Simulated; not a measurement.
**H_P (0) in a 54-atom cell of BP (F-43m)**

How does the lattice of BP (F-43m) respond to H_P at charge 0, and which states lie at the filling edge? The model is a cell of 54 host atoms with 1 P taken out and 1 H put in.

Program: an electronic-structure code. Level of theory: plane-wave PAW DFT, r2SCAN; relaxation and single points of a defect supercell. Results are calculated unless marked as measured.

## 1. The structure

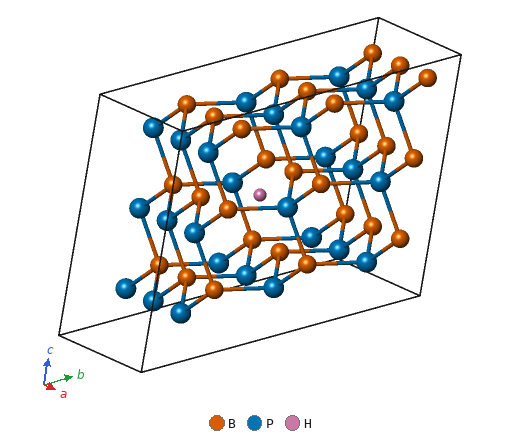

The cell as given, slightly off an axis (boron orange, phosphorus blue, hydrogen pink).

The cell holds 54 atoms: 27 B, 26 P and 1 H. Its edges and angles: a = 9.623 Å, b = 9.623 Å, c = 9.623 Å, α = 60.0°, β = 60.0°, γ = 60.0°. It derives from BP (space group F-43m). Nearest the centre at fractional (0.250, 0.583, 0.583): H10 at 0.00 Å, B35 at 1.96 Å, B17 at 1.96 Å, B29 at 1.96 Å, B33 at 1.96 Å, P16 at 3.21 Å, P22 at 3.21 Å, P6 at 3.21 Å.

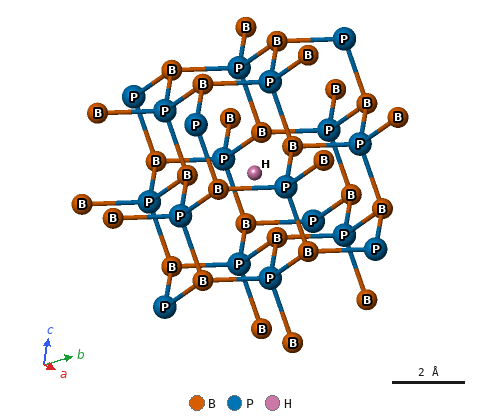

The atoms within 5 Å of the centre.

As a file:

```xyz
54
Lattice="0.0000 6.8048 6.8048 6.8048 0.0000 6.8048 6.8048 6.8048 0.0000" Properties=species:S:1:pos:R:3 pbc="T T T"
B     0.0000    0.0000    0.0000
P     3.4024    3.4024    3.4024
B     2.2683    2.2683    0.0000
P     5.6707    5.6707    3.4024
B     4.5365    4.5365    0.0000
P     7.9389    7.9389    3.4024
B     2.2683    0.0000    2.2683
P     5.6707    3.4024    5.6707
B     4.5365    2.2683    2.2683
H     7.9389    5.6707    5.6707
B     6.8048    4.5365    2.2683
P    10.2072    7.9389    5.6707
B     4.5365    0.0000    4.5365
P     7.9389    3.4024    7.9389
B     6.8048    2.2683    4.5365
P    10.2072    5.6707    7.9389
B     9.0731    4.5365    4.5365
P    12.4755    7.9389    7.9389
B     0.0000    2.2683    2.2683
P     3.4024    5.6707    5.6707
B     2.2683    4.5365    2.2683
P     5.6707    7.9389    5.6707
B     4.5365    6.8048    2.2683
P     7.9389   10.2072    5.6707
B     2.2683    2.2683    4.5365
P     5.6707    5.6707    7.9389
B     4.5365    4.5365    4.5365
P     7.9389    7.9389    7.9389
B     6.8048    6.8048    4.5365
P    10.2072   10.2072    7.9389
B     4.5365    2.2683    6.8048
P     7.9389    5.6707   10.2072
B     6.8048    4.5365    6.8048
P    10.2072    7.9389   10.2072
B     9.0731    6.8048    6.8048
P    12.4755   10.2072   10.2072
B     0.0000    4.5365    4.5365
P     3.4024    7.9389    7.9389
B     2.2683    6.8048    4.5365
P     5.6707   10.2072    7.9389
B     4.5365    9.0731    4.5365
P     7.9389   12.4755    7.9389
B     2.2683    4.5365    6.8048
P     5.6707    7.9389   10.2072
B     4.5365    6.8048    6.8048
P     7.9389   10.2072   10.2072
B     6.8048    9.0731    6.8048
P    10.2072   12.4755   10.2072
B     4.5365    4.5365    9.0731
P     7.9389    7.9389   12.4755
B     6.8048    6.8048    9.0731
P    10.2072   10.2072   12.4755
B     9.0731    9.0731    9.0731
P    12.4755   12.4755   12.4755
```

The host's dielectric constants go in as inputs: 9.31 for the electrons alone, 9.42 with the ions, computed on the host (DFPT, PBEsol, on the r2SCAN cell), and a cell off the functional's own equilibrium shifts the ionic part.

The cell's shortest repeat is 9.6 Å.

## 2. Geometry, r2SCAN

Random displacements of about 0.05 Å break the site symmetry at the start, so that the relaxation can reach a distorted minimum if there is one. Forces are taken on a 2×2×2 shifted mesh.

File q0.relax/input.yaml:

```yaml
crystal:
  lattice:
    - [0.0, 2.26826757, 2.26826757]
    - [2.26826757, 0.0, 2.26826757]
    - [2.26826757, 2.26826757, 0.0]
  atoms:
    - { symbol: B, position: [0.0, 0.0, 0.0] }
    - { symbol: P, position: [0.75, 0.75, 0.75] }
  supercell: [3, 3, 3]
  defects: [{ substitution: { at: 9, symbol: H } }]
basis:
  ecutwfc: 500
  xc_grid: 2
hamiltonian:
  xc: r2scan
kpoints:
  mp_grid: { grid: [2, 2, 2], shift: [0.5, 0.5, 0.5] }
scf:
  occupations: { method: fixed }
  max_iter: 100
output:
  forces: true
  charged_corrections: { epsilon: 9.31, static_epsilon: 9.42 }
relax:
  f_tol: 0.02
  max_steps: 80
  random_displacement: { amplitude: 0.05, seed: 3558 }
checkpoint:
  write: "../q0.relax.run"
  compress: false
  write_wavefunctions: true
  write_every: 100000
```

Launch:

```sh
dft run input.yaml --threads 4 --pin off --max-ram 7536MiB --backend cpu --events-out ev --progress --plain --runs-dir out
```

Numbers of over 12 decimals in the logs are rounded to 6 here.

Log:

```text
[... repeated set-up lines and file paths are left out, and long positions are rounded to six places ...]
Engine: dft, aarch64-unknown-linux-gnu
Pseudopotentials: kind: paw
Pseudopotential: B, paw, valence charge 3, recommended cutoff 500 eV (meta_gga), B.paw
Pseudopotential: P, paw, valence charge 5, recommended cutoff 500 eV (meta_gga), P.paw
Pseudopotential: H, paw, valence charge 1, recommended cutoff 500 eV (meta_gga), H.paw
Functional definition: r2SCAN
  parameter k0 = 0.174
  parameter k1 = 0.065
  parameter a1 = 4.9479
  exchange = r2scan_x(k0 = k0, k1 = k1, a1 = a1)
  correlation = r2scan_c
Crystal: 54 atoms, lattice volume = 630.197 Å³
Basis set: ecut = 500 eV, 16049 PW (Γ), exchange–correlation on 144×144×144 points (8 copies of the dense FFT grid, shifted against one another)
Bands: 160, of which v1, the nominal top of the filled ones, is band 106 counted from 1 (105 counted from 0)
Symmetry: 1 space group operations
k-points: 4 of 8 (time reversal used)
Non-local potential: B, projectors of the file, l = 0: 2, l = 1: 2, l = 2: 1
Non-local potential: P, projectors of the file, l = 0: 2, l = 1: 2, l = 2: 2
Non-local potential: H, projectors of the file, l = 0: 2, l = 1: 1
PAW form: soft (Blöchl's): semilocal exchange-correlation on the pseudo side does not see the compensation charge
PAW frozen core: B, regenerated for the run's functional (the file was generated under x = pbe(κ = 0.804, μ = 0.219515), c = pbe(β = 0.066725))
PAW frozen core: P, regenerated for the run's functional (the file was generated under x = pbe(κ = 0.804, μ = 0.219515), c = pbe(β = 0.066725))
PAW one-centre angular grid: B, 302 points (default); XC on 160 Gauss nodes
PAW one-centre angular grid: P, 302 points (default); XC on 160 Gauss nodes
PAW one-centre angular grid: H, 302 points (default); XC on 160 Gauss nodes
Initial density: superposition of atomic densities (neutral atoms: chi_scale 0, normalization atom), corrected by the library's trained network
Initial wavefunctions: pseudopotential atomic-orbital guess
Functional: x = r2scan, c = r2scan; τ floored in thin density (d = 2e-4 eV/Å³)
SCF iter   1: F=—  HF=-23998.618071 eV  |F-HF|=—  |Δ(HF+E_count)|=         —  Δρ=4.81e-3  dr2=1.35e-1  dr2_τ=3.35e0  ethr=1.77e-3  ⟨swp⟩=5.0  Hψ=2270  notcnv=0  defer=208
preconditioner: auto → Resta (q_TF=auto, 2.275 Å⁻¹)  ε∞=4.6  [insulator: Δε(μ)=0.269 eV  Ē_g=11.354 eV  n_scr=136 (ndim 8)  ℏωp=21.5 eV  f_vac=0.000  ε∞_Penn≈4.6]
SCF iter   2: F=—  HF=-23999.514133 eV  |F-HF|=—  |Δ(HF+E_count)|=   8.96e-1  Δρ=3.42e-3  dr2=4.54e-2  dr2_τ=9.08e-4  ethr=6.38e-5  ⟨swp⟩=3.0  Hψ=1112  notcnv=0  defer=208
SCF iter   3: F=—  HF=-23999.513032 eV  |F-HF|=—  |Δ(HF+E_count)|=   1.10e-3  Δρ=4.48e-4  dr2=2.10e-3  dr2_τ=5.71e-4  ethr=2.14e-5  ⟨swp⟩=2.2  Hψ=770  notcnv=0  defer=208
SCF iter   4: F=—  HF=-23999.512834 eV  |F-HF|=—  |Δ(HF+E_count)|=   1.98e-4  Δρ=1.53e-4  dr2=1.57e-4  dr2_τ=3.78e-5  ethr=9.90e-7  ⟨swp⟩=2.8  Hψ=767  notcnv=0  defer=208
SCF iter   5: F=—  HF=-23999.512867 eV  |F-HF|=—  |Δ(HF+E_count)|=   3.23e-5  Δρ=6.34e-5  dr2=3.67e-5  dr2_τ=3.27e-6  ethr=7.39e-8  ⟨swp⟩=2.2  Hψ=775  notcnv=0  defer=208
SCF iter   6: F=-23999.512872 eV  HF=-23999.512872 eV  |F-HF|=2.09e-7  |Δ(HF+E_count)|=   5.59e-6  Δρ=2.11e-5  dr2=3.38e-6  dr2_τ=1.36e-7  ethr=4.72e-9  ⟨swp⟩=5.0  Hψ=1879  notcnv=0
SCF 1 converged in 6 iterations: F = -23999.512872 eV  dr2 = 3.38e-6
  greatest PAW one-centre occupation: 0.775 electrons in one spin orbital (limit 2), on the P atom at site 29 (counted from 0), in its partial waves of l = 0
relax step   1: F+E_penalty+E_count = -23999.51287239 eV  Δ(F+E_penalty+E_count) = +0.000e0 eV  max|allowed force component| = 1.665e0 eV/Å  Δτ_max = 0.0000 Å  (6 SCF iters, dr2 threshold 1.00e-5 eV, accepted)
[... the SCF cycles and remarks between the steps are left out from here to the last step ...]
relax step   2: F+E_penalty+E_count = -24000.81995895 eV  Δ(F+E_penalty+E_count) = -1.307e0 eV  max|allowed force component| = 9.527e-1 eV/Å  Δτ_max = 0.1078 Å  (5 SCF iters, dr2 threshold 1.00e-4 eV, accepted)
relax step   3: F+E_penalty+E_count = -24001.27086869 eV  Δ(F+E_penalty+E_count) = -4.509e-1 eV  max|allowed force component| = 5.977e-1 eV/Å  Δτ_max = 0.1950 Å  (5 SCF iters, dr2 threshold 5.67e-5 eV, accepted)
relax step   4: F+E_penalty+E_count = -24001.50505627 eV  Δ(F+E_penalty+E_count) = -2.342e-1 eV  max|allowed force component| = 8.463e-1 eV/Å  Δτ_max = 0.1956 Å  (5 SCF iters, dr2 threshold 1.00e-4 eV, accepted)
relax step   5: F+E_penalty+E_count = -24001.84420603 eV  Δ(F+E_penalty+E_count) = -3.391e-1 eV  max|allowed force component| = 1.221e0 eV/Å  Δτ_max = 0.1952 Å  (5 SCF iters, dr2 threshold 1.00e-4 eV, accepted)
relax step   6: F+E_penalty+E_count = -24002.24304108 eV  Δ(F+E_penalty+E_count) = -3.988e-1 eV  max|allowed force component| = 1.012e0 eV/Å  Δτ_max = 0.1950 Å  (5 SCF iters, dr2 threshold 1.00e-4 eV, accepted)
relax step   7: F+E_penalty+E_count = -24002.32842341 eV  Δ(F+E_penalty+E_count) = -8.538e-2 eV  max|allowed force component| = 2.121e0 eV/Å  Δτ_max = 0.1951 Å  (5 SCF iters, dr2 threshold 1.00e-4 eV, accepted)
relax step   8: F+E_penalty+E_count = -24002.54056155 eV  Δ(F+E_penalty+E_count) = -2.121e-1 eV  max|allowed force component| = 2.217e-1 eV/Å  Δτ_max = 0.2000 Å  (5 SCF iters, dr2 threshold 1.00e-4 eV, accepted)
relax step   9: F+E_penalty+E_count = -24002.54855609 eV  Δ(F+E_penalty+E_count) = -7.995e-3 eV  max|allowed force component| = 5.440e-2 eV/Å  Δτ_max = 0.0395 Å  (5 SCF iters, dr2 threshold 3.07e-6 eV, accepted)
SCF iter   1: F=—  HF=-24002.549247 eV  |F-HF|=—  |Δ(HF+E_count)|=         —  Δρ=3.10e-4  dr2=6.05e-4  dr2_τ=1.64e-4  ethr=2.11e-6  ⟨swp⟩=5.0  Hψ=1284  notcnv=0  defer=208
SCF iter   2: F=—  HF=-24002.549266 eV  |F-HF|=—  |Δ(HF+E_count)|=   1.86e-5  Δρ=1.55e-4  dr2=1.08e-4  dr2_τ=2.61e-6  ethr=2.86e-7  ⟨swp⟩=2.0  Hψ=855  notcnv=0  defer=208
SCF iter   3: F=—  HF=-24002.549266 eV  |F-HF|=—  |Δ(HF+E_count)|=   4.83e-8  Δρ=3.45e-5  dr2=7.95e-6  dr2_τ=3.37e-7  ethr=5.11e-8  ⟨swp⟩=2.0  Hψ=751  notcnv=0  defer=208
SCF iter   4: F=—  HF=-24002.549043 eV  |F-HF|=—  |Δ(HF+E_count)|=   2.23e-4  Δρ=1.31e-5  dr2=2.57e-6  dr2_τ=1.07e-7  ethr=3.75e-9  ⟨swp⟩=3.0  Hψ=763  notcnv=0  defer=208
SCF iter   5: F=-24002.549043 eV  HF=-24002.549043 eV  |F-HF|=5.59e-8  |Δ(HF+E_count)|=   6.31e-8  Δρ=3.76e-6  dr2=9.51e-8  dr2_τ=2.79e-9  ethr=4.72e-11  ⟨swp⟩=4.0  Hψ=2238  notcnv=0
SCF 10 converged in 5 iterations: F = -24002.549043 eV  dr2 = 9.51e-8
relax step  10: F+E_penalty+E_count = -24002.54904292 eV  Δ(F+E_penalty+E_count) = -4.868e-4 eV  max|allowed force component| = 8.336e-3 eV/Å  Δτ_max = 0.0070 Å  (5 SCF iters, accepted)
NSCF: frozen V_eff on 4 k-points
the band table was solved once a step of the walk had ended and its energy, with any forces and stress, was formed, with the checks that follow a solve (3799 applications of the Hamiltonian). They found nothing against the state; [...]
iter 1 solved again at ethr=4.48e-11 eV; its pass at ethr=3.10e-3 eV (dr2=9.51e-8 eV) is discarded
SCF iter   1: F=—  HF=-24002.549043 eV  |F-HF|=—  |Δ(HF+E_count)|=         —  Δρ=3.76e-6  dr2=9.51e-8  dr2_τ=2.79e-9  ethr=4.48e-11  ⟨swp⟩=1.0  Hψ=1776  notcnv=0
SCF iter   2: F=-24002.549043 eV  HF=-24002.549043 eV  |F-HF|=3.27e-8  |Δ(HF+E_count)|=   4.06e-8  Δρ=2.42e-6  dr2=4.05e-8  dr2_τ=7.12e-10  ethr=4.48e-11  ⟨swp⟩=4.2  Hψ=1454  notcnv=0
SCF 11 converged in 2 iterations: F = -24002.549043 eV  dr2 = 4.05e-8
NSCF: frozen V_eff on 4 k-points
the band table was solved once a step of the walk had ended and its energy, with any forces and stress, was formed, with the checks that follow a solve (2390 applications of the Hamiltonian). They found nothing against the state; [...]
SCF converged after 2 iterations
Free energy (F): -24002.549043 eV
Harris-Foulkes:  -24002.549043 eV  (|F-HF|=3.27e-8)
Internal energy: -24002.549043 eV  (E = F + TS)
E sigma→0 (E₀):  -24002.549043 eV
Fermi energy:    9.310975 eV
--- Per-component energies (eV) ---
  E_band       = 441.415339
  E_kinetic    = 3214.541906
  E_local      = -1974.518180  (includes V_loc(G=0)·N_el)
  E_nonlocal   = 1164.049488
  E_hartree    = 523.487963
  E_xc         = -2405.585567
  E_vxc        = -2860.782407  (∫ρ·V_xc dr)
  E_paw        = -17132.443750  (= ΣΔE_a)
  E_vpaw       = -279.814015  (= ΣTr[D̂ρ^β])
  E_aug_tail   = -0.000499  (compensation charges beyond the density's cutoff)
  E_vtau       = 130.962156  (kinetic-family band-sum trace: ∫τ·v_τ [+ j·A + Jᵃ·Aᵃ] dr)
  E_ewald      = -7389.220572
  E_core_change = -2.859832  (= ΣΔE_core)
  E_smearing   = -0.000000  (= −TS)
  E_closure    = 0.000000  (closes the sum)
  Σ components = -24002.549043   (vs F -24002.549043, Δ=0.00e0)
--- Forces (eV/Å), atoms counted from 1 ---
  atom   1  B     -0.00108951     0.00027591     0.00017629
  atom   2  P     -0.00042873     0.00208207     0.00239748
  [... 7 atoms left out ...]
  atom  10  H      0.00433038    -0.00528581     0.00028636
  [... 1 atom left out ...]
  atom  12  P     -0.00184139     0.00529458     0.00507174
  [... 3 atoms left out ...]
  atom  16  P     -0.00676618    -0.00394354    -0.00719074
  atom  17  B      0.00089390    -0.00119421     0.00243677
  [... 10 atoms left out ...]
  atom  28  P     -0.00167573    -0.00342683    -0.00478920
  atom  29  B     -0.00296496     0.00095169     0.00783925
  [... 3 atoms left out ...]
  atom  33  B     -0.00068427     0.00388176    -0.00250922
  [... 1 atom left out ...]
  atom  35  B     -0.00155045    -0.00382072    -0.00607547
  [... 12 atoms left out ...]
  atom  48  P     -0.00108225     0.00341460    -0.00275297
  [... 3 atoms left out ...]
  atom  52  P      0.00249556    -0.00222437    -0.00487978
  [... 2 atoms left out ...]
  max |Σ_I F_I| component: 2.39e-3 eV/Å
--- Band table (eV) ---
  k-point 0: bands = ["-7.1983", "-6.1835", "-5.5691", "-5.5586", [... 152 left out ...] "15.3620", "15.5303", "15.5733", "15.7832"]
  k-point 1: bands = ["-6.8649", "-6.5136", "-6.1692", "-5.8755", [... 152 left out ...] "15.2897", "15.3515", "15.4928", "15.5559"]
  [... further k-points left out ...]
--- Relaxed structure (10 steps of the walk, 10 accepted, 0 SCFs on fresh bases) ---
  F+E_penalty+E_count = -24002.54904292 eV   max|allowed force component| = 8.336e-3 eV/Å
  atoms:
    - { symbol: B, position: [0.000694, 3.868869685430402e-5, -0.000215] }
    - { symbol: P, position: [0.251970, 0.249693, 0.249410] }
    [... 7 atoms left out ...]
    - { symbol: H, position: [0.143858, 0.618140, 0.618405] }
    [... 1 atom left out ...]
    - { symbol: P, position: [0.250749, 0.582031, 0.914329] }
    [... 3 atoms left out ...]
    - { symbol: P, position: [0.250815, 0.914669, 0.581761] }
    - { symbol: B, position: [-0.007414, 0.669031, 0.668864] }
    [... 10 atoms left out ...]
    - { symbol: P, position: [0.585605, 0.582463, 0.582185] }
    - { symbol: B, position: [0.345775, 0.307507, 0.673790] }
    [... 3 atoms left out ...]
    - { symbol: B, position: [0.345838, 0.674037, 0.307270] }
    [... 1 atom left out ...]
    - { symbol: B, position: [0.346276, 0.673536, 0.673201] }
    [... 12 atoms left out ...]
    - { symbol: P, position: [0.916841, 0.583915, 0.915554] }
    [... 3 atoms left out ...]
    - { symbol: P, position: [0.916967, 0.915774, 0.583614] }
    [... 2 atoms left out ...]
```

Run time: 2.9 min. Hardware: 4 threads of Arm Neoverse V2, shared host; peak memory 3 GiB; 11 min of CPU time.

The steps of the relaxation:

```tsv
step	energy less that of the first step (eV)	largest force component (eV/Å)
1	0.0000	1.6653
2	-1.3071	0.9527
3	-1.7580	0.5977
4	-1.9922	0.8463
5	-2.3313	1.2206
6	-2.7302	1.0119
7	-2.8156	2.1208
8	-3.0277	0.2217
9	-3.0357	0.0544
10	-3.0362	0.0083
```

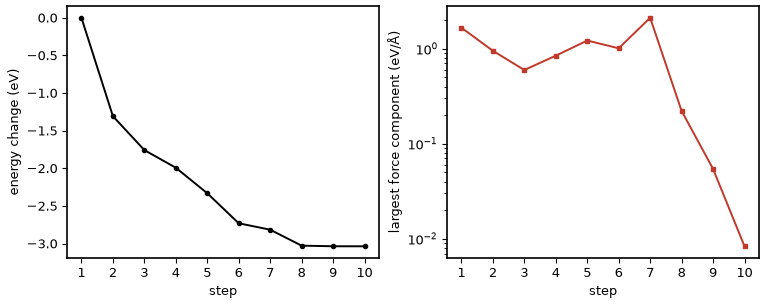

Energy and largest force along the relaxation.

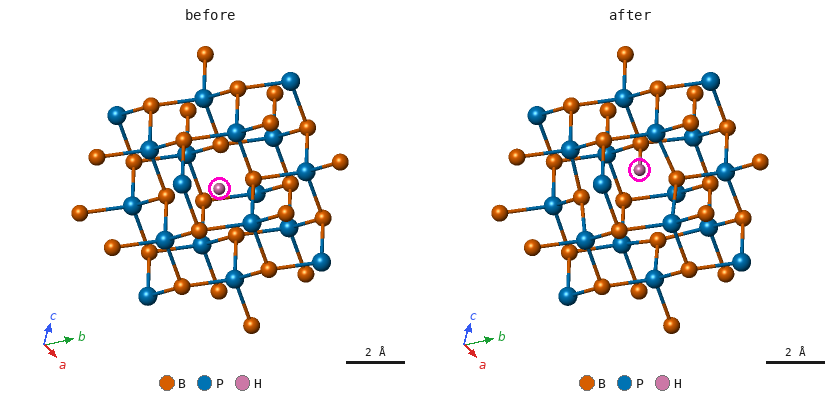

Before and after: the atoms that start within 5 Å of the centre. H10, which moves most, is ringed if it is among them.

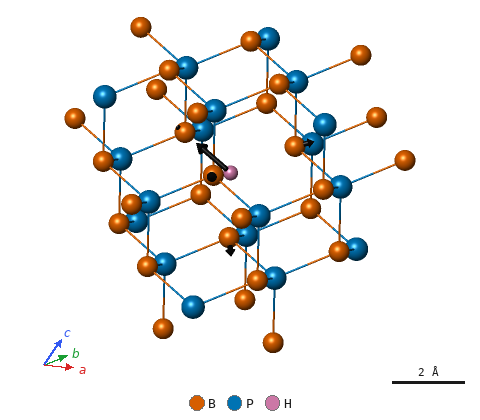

Displacements in the relaxation from the typed sites near the centre, exaggerated, the mean shift taken out; the longest in the cell stands for 0.83 Å.

The atoms that moved most (Å, from the sites as typed, ahead of the random displacement, the mean shift of all atoms taken out):

```tsv
atom	dx	dy	dz	length
H10	0.473	-0.483	-0.487	0.833
B33	-0.130	-0.092	0.134	0.208
B29	-0.130	0.133	-0.092	0.208
B35	0.088	0.133	0.133	0.208
B17	0.028	-0.035	-0.036	0.058
P12	-0.028	-0.011	-0.005	0.030
P8	0.011	0.026	-0.006	0.029
P16	-0.027	-0.005	-0.009	0.029
```

The largest force component ends at 0.0083 eV/Å, within the tolerance of 0.02 eV/Å. The energy fell by 3.04 eV, counted from the randomly displaced start.

Neighbours of H10 at the end:

```tsv
atom	distance (Å)
B17	1.189
P46	2.561
P48	2.567
P52	2.569
B29	2.575
B33	2.578
B35	2.589
P4	3.281
P8	3.283
P6	3.294
P12	3.297
P14	3.299
P16	3.301
```

Among the atoms that came to bonding distance: B17–H10 1.19 Å (from 1.96).

(Continued in part 2 of 2.)

[Logs are printed without paths, hosts, clocks, repeated set-up lines and the standing remarks that a program may print on its own settings, such as how far it seeks lower states.]

[Hosts, paths, dates, database ids (printed as entryN), source tags and the programs' standing remarks are cut or masked in the printed files.]

[A defect's name tells the site on which it was built; relaxed atoms can leave that site.]

[For some hosts the program warned that the k-mesh of the response run may be too coarse for force constants and the static dielectric constant; such warnings are not shown here.]
